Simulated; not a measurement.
# The hydrogen interstitial H_i (8-fold void) in SiO2 (P3_221) at charge 0, part 2 of 3

How does the lattice of SiO2 (P3_221) respond to H_i (8-fold void) at charge 0, and which states lie at the filling edge? The model is a cell of 72 host atoms with 1 H put in.

Plane-wave PAW DFT, PBEsol, HSE06 and PBE0; relaxation and single points of a defect supercell.

So far: Set-up; Relaxation, PBEsol.

## Step 3: Relaxing the atoms, HSE06

Level of this step: plane-wave PAW DFT, HSE06; relaxation of all atoms of a supercell; PAW set soft_1.

A change of functional changes the forces, most of all where a carrier localises, so the structure is relaxed again under HSE06.

The sampling is now the zone centre alone.

File q0_M1.hrelax/input.yaml:

```yaml
crystal:
  checkpoint: "../q0_M1.relax.run"
  host: checkpoint
basis:
  ecutwfc: 420
  xc_grid: 2
hamiltonian:
  xc: hse06
  pseudopotentials: { kind: paw, paw: { folder: soft_1 } }
kpoints:
  mp_grid: { grid: [1, 1, 1] }
magnetization:
  spin_polarized: true
  initial_magnetization: 1
  spin_locking: { lock_magnetization: hard }
scf:
  occupations: { method: fixed }
  max_iter: 60
output:
  forces: true
  charged_corrections:
    epsilon: [2.49, 2.49, 2.52]
    static_epsilon: [4.63, 4.63, 4.85]
    defect_position: [1.0, 0.17373, 0.416667]
relax:
  f_tol: 0.03
  max_steps: 40
  escape_saddle: false
checkpoint:
  read: "../q0_M1.relax.run"
  write: "../q0_M1.hrelax.run"
  compress: false
  write_wavefunctions: true
  write_every: 100000
```

Run with:

```bash
$ dft run input.yaml --threads 8 --pin off --max-ram 18841MiB --backend cpu --events-out ev --progress --plain --runs-dir out
```

Numbers of over 12 decimals in the logs are rounded to 6 here.

The log of the run:

```text
[...]
Warning: checkpoint.read: hamiltonian.xc differs: saved pbesol, current hse06; the SCF iterates under this deck's functional from the saved state
crystal.checkpoint: the structure is that of <dir>, a `relax` run, at its step 8: its result, under pbesol at a charge of 0 e; 73 atoms read, 0 with a starting moment; this deck's functional is hse06; crystal.structure_sha256 for this input is
exact exchange: scf.exx.singularity resolves to wigner_seitz, which cuts the screened interaction at the faces of the exchange supercell's Wigner-Seitz cell, so that each pair interacts once, at the shortest of its separations (the periodic images that this [...]
[...]
davidson cushion auto → on  (no smearing: the cushion is to keep the highest requested band from converging to the state above it; pin scf.eigensolver.cushion to override)
Crystal: 73 atoms, lattice volume = 923.038 Å³
Basis set: ecut = 420 eV, 18049 PW (Γ), exchange–correlation on 144×144×150 points (8 copies of the dense FFT grid, shifted against one another)
Bands: 266, of which v1, the nominal top of the filled ones, is band 193 counted from 1 (192 counted from 0)
Symmetry: 1 space group operations
[...]
k-points: 1
[...]
Starting moments: Σ|m| = 1 μB on 73 of 73 sites; this step starts from the density that it was given
[...]
iter 1 solved again at ethr=2.51e-4 eV; its pass at ethr=1.00e-1 eV (dr2=9.67e-1 eV) is discarded
[...]
SCF iter   2: F=—  HF=-42591.053482 eV  |F-HF|=—  |Δ(HF+E_count)|=   2.73e-1  Δρ=1.11e-3 (↑1.11e-3 ↓1.03e-3)  dr2=3.58e-2  dr2_m=4.40e-4  M=1.000 μB ∫|m|=1.049 μB  β_m=0.33  ethr=1.36e-5  ⟨swp⟩=4.5  Hψ=2818  notcnv=0
eigensolver tolerance schedule: the retry pair's looser diagonalisation over-reported the residual by 0.46 of it (diagonalisation noise at 0.50 of the residual, at the tolerance the schedule requests for it); [...]
SCF iter   3: F=—  HF=-42591.044533 eV  |F-HF|=—  |Δ(HF+E_count)|=   8.95e-3  Δρ=3.95e-4 (↑3.95e-4 ↓2.90e-4)  dr2=1.84e-3  dr2_m=1.66e-4  M=1.000 μB ∫|m|=1.049 μB  β_m=0.64  ethr=9.30e-6  ⟨swp⟩=3.0  Hψ=1203  notcnv=0
[...]
SCF iter   9: F=-42591.044605 eV  HF=-42591.044605 eV  |F-HF|=1.02e-8  |Δ(HF+E_count)|=   5.42e-8  Δρ=1.20e-6 (↑1.20e-6 ↓1.03e-6)  dr2=1.90e-8  dr2_m=4.87e-9  M=1.000 μB ∫|m|=1.050 μB  ethr=5.03e-11  ⟨swp⟩=4.5  Hψ=1600  notcnv=0
SCF 1 converged in 9 iterations: F = -42591.044605 eV  dr2 = 1.90e-8
[...]
Exchange kernel: α = 0.2500, screened, ω = 0.2079 Å⁻¹, Wigner–Seitz truncation, v(0) = 894.8054 eV·Å³, q-mesh 1×1×1, nearest image of the exchange supercell L = 9.90 Å, pair-density grid 45×45×54, without the augmentation charges, whose exchange is taken in [...]
Frozen-core exchange: fock
[...]
SCF iter   6: F=-42599.205362 eV  HF=-42599.205367 eV  |F-HF|=4.69e-6  |Δ(HF+E_count)|=   1.89e-4  Δρ=2.71e-5 (↑2.71e-5 ↓2.63e-5)  dr2=1.04e-5  dr2_m=3.76e-7  M=1.000 μB ∫|m|=1.061 μB  ethr=1.52e-7  ⟨swp⟩=4.0  Hψ=1493  notcnv=0
SCF 2 stopped early in 6 iterations: F = -42599.205362 eV  dr2 = 1.04e-5
  Residual-converged pass: ⟨swp⟩=4.0  Hψ=1591  notcnv=0  max |occ|·‖R‖ = 5.5e-6 eV (tolerance 6.7e-6 eV)  dr2=1.07e-5  dr2_m=3.77e-7  dr2_onsite=1.21e-6  max |Δocc| = 0.0e0
hybrid outer 1: dexx = +1.371e-1 eV, tail = 1.60e-4 eV
SCF iter   1: F=—  HF=-42599.204273 eV  |F-HF|=—  |Δ(HF+E_count)|=         —  Δρ=1.38e-5 (↑1.38e-5 ↓1.37e-5)  dr2=2.03e-6  dr2_m=7.68e-8  M=1.000 μB ∫|m|=1.061 μB  β_m=0.30  ethr=2.08e-7  ⟨swp⟩=8.0  Hψ=1437  notcnv=0
[...]
SCF iter   5: F=-42599.204277 eV  HF=-42599.204277 eV  |F-HF|=2.60e-8  |Δ(HF+E_count)|=   1.06e-9  Δρ=1.09e-6 (↑1.05e-6 ↓1.09e-6)  dr2=3.38e-8  dr2_m=2.71e-10  M=1.000 μB ∫|m|=1.061 μB  ethr=5.41e-11  ⟨swp⟩=13.0  Hψ=1765  notcnv=0  defer=6
SCF 3 converged in 5 iterations: F = -42599.204277 eV  dr2 = 3.38e-8
[...]
hybrid outer 2: dexx = +2.194e-6 eV, tail = 9.58e-8 eV, Δε = 8.87e-4 eV (about 2.34e-5 eV left of the loop's levels), ΔF = 2.47e-3 eV/Å (tail 2.97e-4)
this state was not tested for a lower state beside it, because the functional holds exact exchange (a hybrid, or Hartree-Fock), whose exchange loop this test does not read (fock_operator); [...]
relax step   1: F+E_penalty+E_count = -42599.20427714 eV  Δ(F+E_penalty+E_count) = +0.000e0 eV  max|allowed force component| = 2.352e-1 eV/Å  Δτ_max = 0.0000 Å  (20 SCF iters, accepted)
[...]
relax step   2: F+E_penalty+E_count = -42599.26780101 eV  Δ(F+E_penalty+E_count) = -6.352e-2 eV  max|allowed force component| = 1.764e-1 eV/Å  Δτ_max = 0.0155 Å  (8 SCF iters, dr2 threshold 3.46e-6 eV, accepted)
relax step   3: F+E_penalty+E_count = -42599.39648215 eV  Δ(F+E_penalty+E_count) = -1.287e-1 eV  max|allowed force component| = 2.769e-2 eV/Å  Δτ_max = 0.0511 Å  (9 SCF iters, dr2 threshold 1.94e-6 eV, accepted)
relax step   4: F+E_penalty+E_count = -42599.39648298 eV  Δ(F+E_penalty+E_count) = -8.291e-7 eV  max|allowed force component| = 2.728e-2 eV/Å  Δτ_max = 0.0000 Å  (5 SCF iters, accepted)
relax step   5: F+E_penalty+E_count = -42599.39258489 eV  Δ(F+E_penalty+E_count) = +3.898e-3 eV  max|allowed force component| = 1.544e-1 eV/Å  Δτ_max = 0.0645 Å  (9 SCF iters, rejected (line search))
relax step   6: F+E_penalty+E_count = -42599.39752547 eV  Δ(F+E_penalty+E_count) = -1.042e-3 eV  max|allowed force component| = 3.779e-2 eV/Å  Δτ_max = 0.0314 Å  (8 SCF iters, accepted)
relax step   7: F+E_penalty+E_count = -42599.39788650 eV  Δ(F+E_penalty+E_count) = -3.610e-4 eV  max|allowed force component| = 3.469e-3 eV/Å  Δτ_max = 0.0068 Å  (7 SCF iters, dr2 threshold 1.39e-6 eV, accepted)
[...]
relax step   8: F+E_penalty+E_count = -42599.39788698 eV  Δ(F+E_penalty+E_count) = -4.719e-7 eV  max|allowed force component| = 3.536e-3 eV/Å  Δτ_max = 0.0000 Å  (5 SCF iters, accepted)
hybrid SCF converged: 2 outer / 5 inner (+0 warm-up), last move |dexx| = 2.60e-10 eV, tail = 1.26e-8 eV
Magnetization: 1.0000 μB (193.0000 up, 192.0000 down)
Absolute magnetization: 1.0582 μB (∫|ρ↑−ρ↓|, with the PAW one-centre terms)
[...]
Per-site moments (μB) at R_I (Å): [(-0.000157264, 0.664301), (-5.323383215073247e-6, 0.663810), (0.000404434, 0.662876), [... 70 left out ...]
Free energy (F): -42599.397887 eV
[...]
Internal energy: -42599.397887 eV  (E = F + TS)
E sigma→0 (E₀):  -42599.397887 eV
Fermi energy:    2.560024 (↑ 2.560024, ↓ 0.996695) eV
[...]
--- Forces (eV/Å), atoms counted from 1 ---
  atom   1  Si     0.00130897    -0.00015324     0.00125887
  atom   2  Si    -0.00053371     0.00041505     0.00024736
  [... 1 atom left out ...]
  atom   4  O     -0.00072534    -0.00019604    -0.00136799
  [... 2 atoms left out ...]
  atom   7  O     -0.00044546     0.00041371     0.00129057
  [... 3 atoms left out ...]
  atom  11  Si     0.00101682     0.00187425     0.00160014
  [... 3 atoms left out ...]
  atom  15  O      0.00183825     0.00142243     0.00047466
  [... 23 atoms left out ...]
  atom  39  Si    -0.00226055     0.00001453    -0.00168257
  [... 3 atoms left out ...]
  atom  43  O      0.00027295    -0.00076781     0.00022295
  [... 1 atom left out ...]
  atom  45  O     -0.00213721    -0.00080656    -0.00022293
  [... 7 atoms left out ...]
  atom  53  O      0.00062613     0.00056872     0.00134006
  [... 5 atoms left out ...]
  atom  59  O     -0.00008973     0.00096588    -0.00150722
  [... 13 atoms left out ...]
  atom  73  H      0.00032507    -0.00041087    -0.00000811
  max |Σ_I F_I| component: 8.37e-4 eV/Å
--- Band table (eV) ---
[...]
guard bands above this table: 25 of the run's 266 bands. The solve was not asked for them (output.publish_guard_bands: true or output.eigenvalues: true publishes all)
--- Relaxed structure (8 steps of the walk, 7 accepted, 0 SCFs on fresh bases) ---
  F+E_penalty+E_count = -42599.39788698 eV   max|allowed force component| = 3.536e-3 eV/Å
  atoms:
    - { symbol: Si, position: [-0.001497, 0.235541, 0.164754] }
    - { symbol: Si, position: [0.263283, 0.262805, 0.001821] }
    [... 1 atom left out ...]
    - { symbol: O, position: [0.075826, 0.371882, 0.266717] }
    [... 2 atoms left out ...]
    - { symbol: O, position: [0.214672, 0.130793, 0.398698] }
    [... 3 atoms left out ...]
    - { symbol: Si, position: [0.265735, 0.265466, 0.501120] }
    [... 3 atoms left out ...]
    - { symbol: O, position: [0.135622, 0.211417, 0.608357] }
    [... 23 atoms left out ...]
    - { symbol: Si, position: [0.734612, -9.713524646744983e-5, 0.333339] }
    [... 3 atoms left out ...]
    - { symbol: O, position: [0.708774, 0.130970, 0.398965] }
    [... 1 atom left out ...]
    - { symbol: O, position: [0.864731, 0.075959, 0.226105] }
    [... 7 atoms left out ...]
    - { symbol: O, position: [0.924514, 0.296224, 0.567748] }
    [... 5 atoms left out ...]
    - { symbol: O, position: [0.785659, 0.916291, 0.435771] }
    [... 13 atoms left out ...]
    - { symbol: H, position: [0.000163, 0.169410, 0.417234] }
```

Wall time 11 min (8 threads of Arm Neoverse V2, shared host); peak memory 2.6 GiB; 79 min of CPU time.

Step by step:

| step | energy less that of the first step (eV) | largest force component (eV/Å) |
| --- | --- | --- |
| 1 | 0.0000 | 0.2352 |
| 2 | -0.0635 | 0.1764 |
| 3 | -0.1922 | 0.0277 |
| 4 | -0.1922 | 0.0273 |
| 5 | -0.1883 | 0.1544 |
| 6 | -0.1932 | 0.0378 |
| 7 | -0.1936 | 0.0035 |
| 8 | -0.1936 | 0.0035 |

Relaxation step 5 was tried and not accepted.

The atoms that moved most (Å):

| atom | dx | dy | dz | length |
| --- | --- | --- | --- | --- |
| O59 | -0.001 | -0.044 | -0.043 | 0.062 |
| O36 | 0.016 | 0.040 | 0.044 | 0.061 |
| O7 | 0.037 | -0.021 | 0.042 | 0.060 |
| O42 | -0.040 | 0.008 | -0.041 | 0.058 |
| O31 | 0.021 | 0.036 | -0.039 | 0.057 |
| O67 | 0.023 | 0.038 | -0.035 | 0.057 |
| O61 | 0.022 | -0.037 | 0.036 | 0.056 |
| O23 | 0.018 | -0.039 | -0.035 | 0.055 |

The largest force component ends at 0.0035 eV/Å, within the tolerance of 0.03 eV/Å. The energy fell by 0.19 eV.

Neighbours of H73 at the end:

| atom | distance (Å) |
| --- | --- |
| O59 | 2.346 |
| O7 | 2.346 |
| O45 | 2.395 |
| O15 | 2.396 |
| O53 | 2.400 |
| O4 | 2.400 |
| Si39 | 2.479 |
| Si11 | 2.479 |

## Step 4: Single point

This run also reports how far each state near the gap is spread, and the spin density at the nuclei.

File q0_M1.hyb/input.yaml:

```yaml
crystal:
  checkpoint: "../q0_M1.hrelax.run"
  host: checkpoint
basis:
  ecutwfc: 420
  xc_grid: 2
hamiltonian:
  xc: hse06
  pseudopotentials: { kind: paw, paw: { folder: soft_1 } }
kpoints:
  mp_grid: { grid: [1, 1, 1] }
magnetization:
  spin_polarized: true
  initial_magnetization: 1
  spin_locking: { lock_magnetization: hard }
scf:
  occupations: { method: fixed }
  max_iter: 60
output:
  forces: true
  charged_corrections:
    epsilon: [2.49, 2.49, 2.52]
    static_epsilon: [4.63, 4.63, 4.85]
    defect_position: [1.0, 0.17373, 0.416667]
  eigenvalues: true
  eigenstates: { localisation: true }
  populations: true
  efg: {}
  write_density: true
  write_potential: true
  volumetric_format: npy
checkpoint:
  read: "../q0_M1.hrelax.run"
  write: "../q0_M1.hyb.run"
  compress: false
  write_wavefunctions: false
  write_every: 100000
```

The log of the run:

```text
[...]
Crystal: 73 atoms, lattice volume = 923.038 Å³
Basis set: ecut = 420 eV, 18049 PW (Γ), exchange–correlation on 144×144×150 points (8 copies of the dense FFT grid, shifted against one another)
Bands: 266, of which v1, the nominal top of the filled ones, is band 193 counted from 1 (192 counted from 0)
Symmetry: 1 space group operations
[...]
k-points: 1
[...]
Stability of the state it starts from, as read at its close in the collinear treatment: not read, because the functional holds exact exchange (a hybrid, or Hartree-Fock), whose exchange loop this test does not read (fock_operator); its run was given moments
[...]
Frozen-core exchange: fock
[...]
atom  59  O  V_zz =    +9.713616   η = 0.1181   by run symmetry: allowed
[...]
atom  73  H  V_zz =    +0.197525   η = 0.4539   by run symmetry: allowed
[...]
--- Band table (eV) ---
[...]
--- Löwdin populations: 73 sites ---
  site symbol       q [e]    m [muB]
     0     Si      2.2066    -0.0025
     1     Si      2.2015    -0.0000
  [... 1 atom left out ...]
     3      O      6.7847     0.0151
[...]
6      O      6.7871     0.0176
[...]
10     Si      2.2217     0.0025
[...]
14      O      6.7840     0.0211
[...]
38     Si      2.2217     0.0025
  [... 3 atoms left out ...]
    42      O      6.7865     0.0067
  [... 1 atom left out ...]
    44      O      6.7840     0.0211
  [... 7 atoms left out ...]
    52      O      6.7847     0.0151
  [... 5 atoms left out ...]
    58      O      6.7871     0.0176
  [... 13 atoms left out ...]
    72      H      0.9851     0.8734
  spilling = 0.013781 (of n_electrons = 385.000000)
[key lines of the parts left out:]
Magnetization: 1.0000 μB (193.0000 up, 192.0000 down)
Free energy (F): -42599.397887 eV
Fermi energy:    2.560031 (↑ 2.560031, ↓ 0.996694) eV
```

Run time: 90 s. Hardware: 8 threads; peak memory 2.5 GiB.

The column dr2 measures how far the density is from self-consistency, as an energy; F and HF (Harris–Foulkes) agree once it is small.

States next to the filling edge at the first k-point, on the run's own zero (eigenstates.tsv). The participation number counts the atoms that a state is spread over, of 73; bands count from 0.

| spin | band | energy (eV) | occupation | participation | largest share on | share |
| --- | --- | --- | --- | --- | --- | --- |
| down | 186 | 0.834 | 1.00 | 36.8 | O27 | 0.04 |
| down | 187 | 0.844 | 1.00 | 38.0 | O5 | 0.04 |
| down | 188 | 0.896 | 1.00 | 50.5 | O6 | 0.03 |
| down | 189 | 0.986 | 1.00 | 40.7 | O22 | 0.04 |
| down | 190 | 0.994 | 1.00 | 38.2 | O17 | 0.05 |
| down | 191 | 0.997 | 1.00 | 39.8 | O23 | 0.04 |
| down | 192 | 7.860 | 0.00 | 3.3 | H73 | 0.54 |
| down | 193 | 9.118 | 0.00 | 33.6 | H73 | 0.14 |
| down | 194 | 10.757 | 0.00 | 60.3 | O6 | 0.02 |
| down | 195 | 10.887 | 0.00 | 55.5 | O23 | 0.03 |
| down | 196 | 11.093 | 0.00 | 67.1 | O7 | 0.02 |
| up | 187 | 0.829 | 1.00 | 41.1 | O25 | 0.04 |
| up | 188 | 0.886 | 1.00 | 49.3 | O24 | 0.03 |
| up | 189 | 0.973 | 1.00 | 40.0 | O22 | 0.04 |
| up | 190 | 0.975 | 1.00 | 40.0 | O17 | 0.04 |
| up | 191 | 0.991 | 1.00 | 39.9 | O23 | 0.04 |
| up | 192 | 2.560 | 1.00 | 2.4 | H73 | 0.63 |
| up | 193 | 8.887 | 0.00 | 67.3 | O32 | 0.02 |
| up | 194 | 10.748 | 0.00 | 60.4 | O6 | 0.02 |
| up | 195 | 10.863 | 0.00 | 57.4 | O23 | 0.03 |
| up | 196 | 11.064 | 0.00 | 65.4 | O7 | 0.03 |
| up | 197 | 11.127 | 0.00 | 52.9 | O35 | 0.03 |

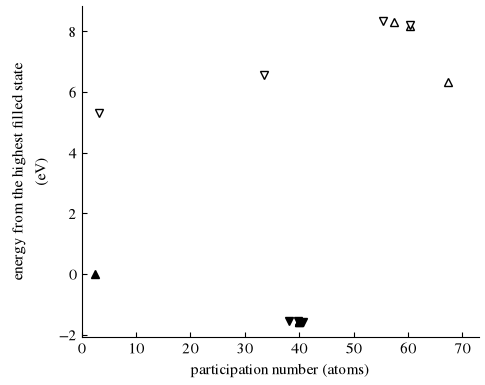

States next to the filling edge at the first k-point: energy against spread. Filled marks are occupied, open marks empty; triangles up and down are the spins.

Under HSE06 at the zone centre alone, the highest filled state is spin up, spread over 2 of 73 atoms, and the lowest empty one, 5.30 eV above it, is spin down, spread over 3 of 73 atoms.

Valence electrons by atom (Löwdin), nearest atoms first, with the excess over far atoms of the same element, which can also hold differences between inequivalent host sites (the log counts sites from 0):

| atom | distance from the centre (Å) | electrons | excess |
| --- | --- | --- | --- |
| H73 | 0.04 | 0.985 | - |
| O4 | 2.37 | 6.785 | -0.004 |
| O59 | 2.37 | 6.787 | -0.002 |
| O7 | 2.37 | 6.787 | -0.002 |
| O53 | 2.37 | 6.785 | -0.004 |
| O45 | 2.39 | 6.784 | -0.005 |
| O15 | 2.41 | 6.784 | -0.005 |
| Si39 | 2.48 | 2.222 | 0.020 |

The largest moments in the atoms' spheres: H73 0.74, O45 0.02, O15 0.02, O59 0.02, O7 0.02, O53 0.02 μB.

Isotropic hyperfine couplings from the contact spin densities (Fermi contact term with core polarisation, no dipolar part), the largest:

| atom | isotope | distance from the centre (Å) | contact spin density (e/Å³) | A (MHz) |
| --- | --- | --- | --- | --- |
| H73 | 1H | 0.04 | 2.21 | 1467.0 |
| O59 | 17O | 2.37 | 0.313 | -28.1 |
| O7 | 17O | 2.37 | 0.313 | -28.1 |
| O53 | 17O | 2.37 | 0.158 | -14.2 |
| O4 | 17O | 2.37 | 0.158 | -14.2 |
| O45 | 17O | 2.39 | 0.121 | -10.9 |
| O15 | 17O | 2.41 | 0.121 | -10.9 |
| Si39 | 29Si | 2.48 | -0.0306 | 4.0 |
| Si11 | 29Si | 2.49 | -0.0306 | 4.0 |
| Si3 | 29Si | 3.68 | 0.0192 | -2.5 |

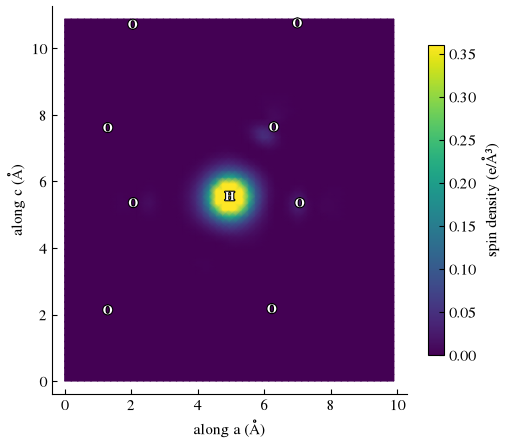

Spin density in the ac plane at fractional y = 0.174, through the centre, with atoms of O and H within 0.45 Å of it.

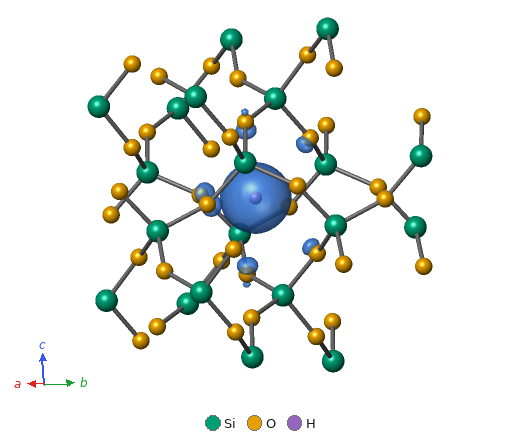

Surface of spin density = 0.043 e/Å³, which holds about 70 % of the integral of its size. Atoms within 5.5 Å of the centre are drawn.

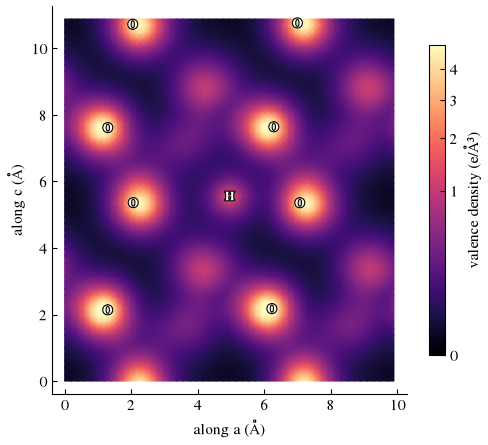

Valence density in the ac plane at fractional y = 0.174, through the centre, with atoms of O and H within 0.45 Å of it. It is the smooth field of the valence electrons, not physical close to the nuclei. The colour scale is stretched toward low values.

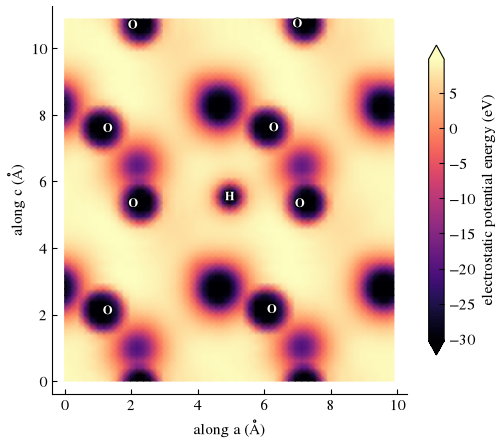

Electrostatic potential energy in the ac plane at fractional y = 0.174, through the centre, with atoms of O and H within 0.45 Å of it. With pseudopotentials it is smooth inside the atoms' cores, unlike the true potential.

[end of part 2 of 3]

[Logs are printed without paths, hosts, clocks, repeated set-up lines and the standing remarks that a program may print on its own settings, such as how far it seeks lower states.]

[Hosts, paths, dates, database ids (printed as entryN), source tags and the programs' standing remarks are cut or masked in the printed files.]

[A defect's name tells the site on which it was built; relaxed atoms can leave that site.]

[For some hosts the program warned that the k-mesh of the response run may be too coarse for force constants and the static dielectric constant; such warnings are not shown here.]
